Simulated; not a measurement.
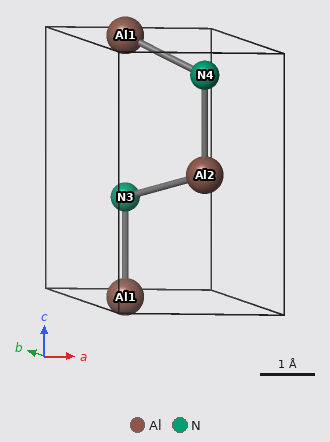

The structure (ball-and-stick view of the cell of the calculation, seen slightly off an axis; atoms are numbered from 1 in the order of the input).

Run report: AlN, single-point calculation

The run: single-point calculation of AlN (P6₃mc, 4 atoms in the cell). Method and program: DFT, PBEsol, plane waves, PAW, no spin polarisation.

The structure derives from an entry of the Crystallography Open Database. Figures and captions count atoms from 1; the log counts them from 0 in places.

### Input file
```yaml
crystal:
  lattice:
    - [3.110738123409, 0.0, 0.0]
    - [-1.555369061704, 2.693978239393, 0.0]
    - [0.0, 0.0, 4.9788426555]
  atoms:
    - { symbol: Al, position: [0.3333333333333, 0.6666666666667, 0.0015510624] }
    - { symbol: Al, position: [0.6666666666667, 0.3333333333333, 0.5015510624] }
    - { symbol: "N", position: [0.3333333333333, 0.6666666666667, 0.3834489376] }
    - { symbol: "N", position: [0.6666666666667, 0.3333333333333, 0.8834489376] }
  symmetry: { detect: false }
basis:
  ecutwfc: 420
  ecutrho_ratio: 4
kpoints:
  mp_grid: { grid: [12, 12, 8] }
hamiltonian:
  xc: pbesol
scf:
  occupations: { method: gaussian, width: 0.05 }
output:
  forces: true
  stress: true
  write_density: true
  write_potential: true
  elf: true
  volumetric_format: npy
```

Hardware: 4 threads of AMD EPYC (Zen 3), 189 GiB of memory available, shared host.

Launched with:
```bash
dft run input.yaml --threads 4 --pin off --max-ram 9216MiB --backend cpu --events-out ev --progress --plain --runs-dir out
```

### Output
```
Engine: dft, x86_64-unknown-linux-gnu
Pseudopotentials: kind: paw
Pseudopotential: Al, paw, valence charge 3, recommended cutoff 420 eV (normal), Al.paw
Pseudopotential: N, paw, valence charge 5, recommended cutoff 420 eV (normal), N.paw
Functional definition: PBEsol
  exchange = pbesol_x
  correlation = pbesol_c
Crystal: 4 atoms, lattice volume = 41.724 Å³
Basis set: ecut = 420 eV, 809 PW (Γ), exchange–correlation on 48×48×72 points (8 copies of the dense FFT grid, shifted against one another)
Bands: 12, of which v1, the nominal top of the filled ones, is band 8 counted from 1 (7 counted from 0)
Symmetry: 1 space group operations
k-points: 580 of 1152 (time reversal used)
Non-local potential: Al, projectors of the file, l = 0: 2, l = 1: 2, l = 2: 1
Non-local potential: N, projectors of the file, l = 0: 2, l = 1: 2, l = 2: 1
PAW form: soft (Blöchl's): semilocal exchange-correlation on the pseudo side does not see the compensation charge
PAW frozen core: Al, regenerated for the run's functional, and the local potential with it (the file was generated under x = pbe(κ = 0.804, μ = 0.2195149727645171), c = pbe(β = 0.06672455060314922))
PAW frozen core: N, regenerated for the run's functional, and the local potential with it (the file was generated under x = pbe(κ = 0.804, μ = 0.2195149727645171), c = pbe(β = 0.06672455060314922))
PAW one-centre angular grid: Al, 110 points (default); XC on 64 Gauss nodes
PAW one-centre angular grid: N, 110 points (default); XC on 64 Gauss nodes
Initial density: superposition of atomic densities (neutral atoms: chi_scale 0, normalization atom), corrected by the library's trained network
Initial wavefunctions: pseudopotential atomic-orbital guess
Functional: x = pbesol(κ = 0.804, μ = 0.12345679012345678), c = pbesol(β = 0.046)
SCF iter   1: F=—  HF=-1811.930359 eV  |F-HF|=—  |Δ(HF+E_count)|=         —  Δρ=1.04e-2  dr2=4.79e-2  ethr=1.77e-3  ⟨swp⟩=5.4  Hψ=45137  notcnv=0
preconditioner: auto → none  [insulator: Δε(μ)=4.042 eV  Ē_g=12.965 eV  σ=0.050 eV  W_gap=1.00  n_scr=2 (ndim 8)  ℏωp=23.0 eV  f_vac=0.000  D(μ)=0.00/eV (n_scr^D=0)  ε∞_Penn≈4.1]
SCF iter   2: F=—  HF=-1811.916727 eV  |F-HF|=—  |Δ(HF+E_count)|=   1.36e-2  Δρ=1.32e-3  dr2=7.85e-4  ethr=3.00e-4  ⟨swp⟩=3.0  Hψ=17277  notcnv=0
SCF iter   3: F=—  HF=-1811.916571 eV  |F-HF|=—  |Δ(HF+E_count)|=   1.56e-4  Δρ=4.82e-4  dr2=5.22e-5  ethr=4.90e-6  ⟨swp⟩=2.0  Hψ=11037  notcnv=0
SCF iter   4: F=—  HF=-1811.916437 eV  |F-HF|=—  |Δ(HF+E_count)|=   1.33e-4  Δρ=2.05e-5  dr2=6.98e-8  ethr=6.25e-10  ⟨swp⟩=7.8  Hψ=52524  notcnv=0
iter 5 did not close the SCF: its close was put off for the readings that it lacked (scf_convergence_deferred on its scf_iter line)
SCF iter   5: F=-1811.916437 eV  HF=-1811.916437 eV  |F-HF|=2.16e-10  |Δ(HF+E_count)|=   3.13e-8  Δρ=1.78e-6  dr2=5.47e-10  ethr=4.36e-10  ⟨swp⟩=2.4  Hψ=11452  notcnv=0
SCF iter   6: F=-1811.916437 eV  HF=-1811.916437 eV  |F-HF|=1.43e-10  |Δ(HF+E_count)|=  3.76e-10  Δρ=4.25e-7  dr2=1.75e-10  ethr=3.42e-12  ⟨swp⟩=4.0  Hψ=33727  notcnv=0
SCF 1 converged in 6 iterations: F = -1811.916437 eV  dr2 = 1.75e-10
  greatest PAW one-centre occupation: 0.785 electrons in one spin orbital (limit 2), on the N atom at site 2 (counted from 0), in its partial waves of l = 0
SCF converged after 6 iterations
Free energy (F): -1811.916437 eV
Harris-Foulkes:  -1811.916437 eV  (|F-HF|=1.43e-10)
Internal energy: -1811.916437 eV  (E = F + TS)
E sigma→0 (E₀):  -1811.916437 eV
Fermi energy:    9.130859 eV
--- Per-component energies (eV) ---
  E_band       = 28.921549
  E_kinetic    = 317.757236
  E_local      = -445.644242  (includes V_loc(G=0)·N_el)
  E_nonlocal   = 111.324957
  E_hartree    = 153.570363
  E_xc         = -201.456525
  E_vxc        = -215.025014  (∫ρ·V_xc dr)
  E_paw        = -1155.520544  (= ΣΔE_a)
  E_vpaw       = -46.632301  (= ΣTr[D̂ρ^β])
  E_aug_tail   = 0.000187  (compensation charges beyond the density's cutoff)
  E_ewald      = -592.042346
  E_core_change = 0.094476  (= ΣΔE_core)
  E_smearing   = -0.000000  (= −TS)
  E_closure    = 0.000000  (closes the sum)
  Σ components = -1811.916437   (vs F -1811.916437, Δ=0.00e0)
--- Forces (eV/Å), atoms counted from 1 ---
  atom   1  Al     0.00000006    -0.00000498    -0.00615046
  atom   2  Al    -0.00000007     0.00000497    -0.00616603
  atom   3  N      0.00000017    -0.00000230     0.00613971
  atom   4  N     -0.00000015     0.00000235     0.00616910
  max |Σ_I F_I| component: 7.69e-6 eV/Å
--- Stress (GPa, compression-positive) ---
        0.588892       0.000001      -0.000000
        0.000001       0.588896      -0.000000
       -0.000000      -0.000000       0.594946
  P = ⅓ Tr σ = 0.5909 GPa (5.909 kbar)
--- Band table (eV; the first three rows and the last of 580) ---
  k-point 0: bands = ["-8.0986", "-5.9144", "1.0133", "6.1928", "6.1928", "6.8477", "6.8477", "7.0702", "11.1915", "13.6366", "17.5793", "18.1071"]
  k-point 1: bands = ["-8.0379", "-6.0376", "1.2291", "6.2167", "6.2167", "6.7078", "6.8211", "6.8211", "11.4905", "13.6772", "17.4753", "18.0845"]
  k-point 2: bands = ["-7.8590", "-6.3580", "1.8234", "5.8497", "6.2840", "6.2840", "6.7469", "6.7469", "12.1572", "13.7568", "17.2439", "18.0759"]
  k-point 579: bands = ["-5.7205", "-5.7205", "1.4105", "1.4105", "5.5840", "5.5840", "5.6890", "5.6890", "12.2551", "12.2551", "16.2094", "16.2094"]
```

### File rho_z.tsv
```
# z_ang	rho[e/angstrom^3]
# format = dft-planar-average/11
# lattice	3.110738123	0.000000000	0.000000000
# lattice	-1.555369062	2.693978239	0.000000000
# lattice	0.000000000	0.000000000	4.978842656
# sites	4
# site	13	0.000000000	1.795985493	0.007722496
# site	13	1.555369062	0.897992746	2.497143823
# site	7	0.000000000	1.795985493	1.909131927
# site	7	1.555369062	0.897992746	4.398553254
0.000000	3.746480e-1
0.138301	2.776963e-1
0.276602	2.091107e-1
0.414904	1.666381e-1
0.553205	1.467501e-1
0.691506	1.447560e-1
0.829807	1.566295e-1
0.968108	1.815605e-1
1.106409	2.233531e-1
1.244711	2.883147e-1
1.383012	3.824330e-1
1.521313	5.005417e-1
1.659614	6.146872e-1
1.797915	6.938888e-1
1.936217	7.254369e-1
2.074518	7.015195e-1
2.212819	6.182019e-1
2.351120	4.963349e-1
2.489421	3.746482e-1
2.627723	2.776966e-1
2.766024	2.091109e-1
2.904325	1.666383e-1
3.042626	1.467503e-1
3.180927	1.447562e-1
3.319228	1.566297e-1
3.457530	1.815607e-1
3.595831	2.233533e-1
3.734132	2.883149e-1
3.872433	3.824332e-1
4.010734	5.005419e-1
4.149036	6.146874e-1
4.287337	6.938889e-1
4.425638	7.254369e-1
4.563939	7.015195e-1
4.702240	6.182018e-1
4.840541	4.963347e-1
```

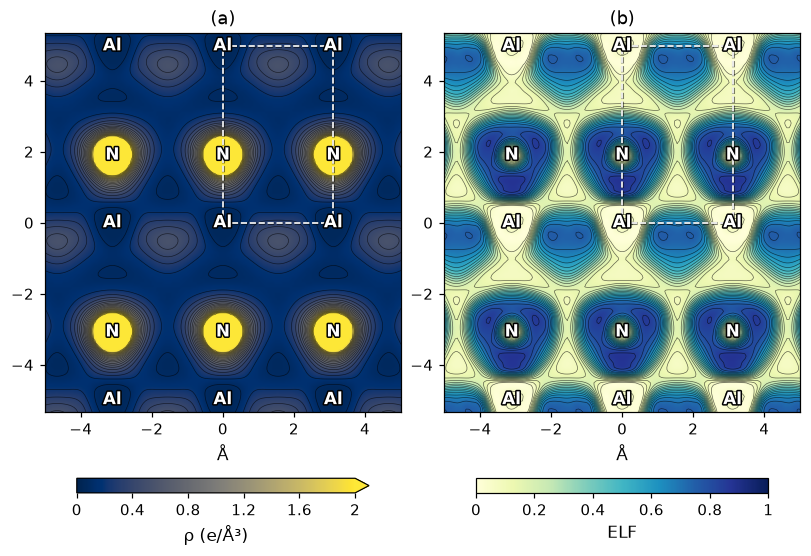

(a) valence charge density (pseudo); (b) ELF on the (100) plane of the conventional cell. Atoms in the plane: Al and N. Al–N (1.90 Å): the density is about 0.67 e/Å³ at the midpoint; the ELF is about 0.85 at the midpoint. Away from the nuclei the density in this plane falls to 0.08 e/Å³ at its lowest. Core electrons are frozen (PAW), so the fields are smoothed inside the atomic spheres.

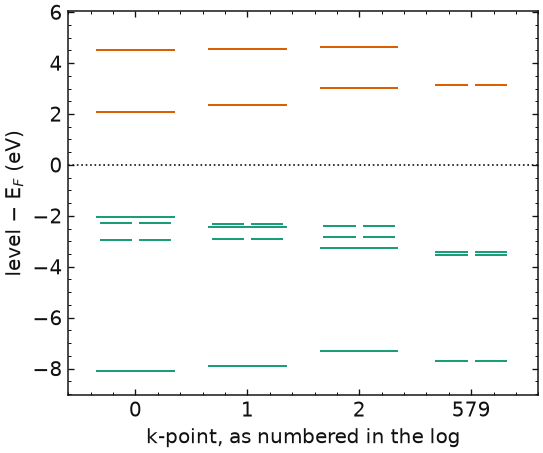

Kohn–Sham levels near the Fermi level (dotted) at the few k-points that the log prints; levels within 0.02 eV of each other stand side by side. Among these points the highest filled and lowest empty levels are 4.12 eV apart, which is the gap on the mesh.

### Summary

| quantity | value |
| --- | --- |
| outcome | converged |
| space group (tolerance 0.01 Å) | P6₃mc (186) |
| electrons treated | 16 |
| free energy | −1811.9164 eV |
| Fermi energy | 9.131 eV |
| gap on the k-point mesh | 4.12 eV |
| pressure | 0.59 GPa |
| largest force (length of the vector) | 0.006 eV/Å |
| wall time | 15 s (CPU time 55 s) |
| peak memory | 0.65 GiB |

Settings chosen away from the usual ones: crystal.symmetry = {"detect": false}.
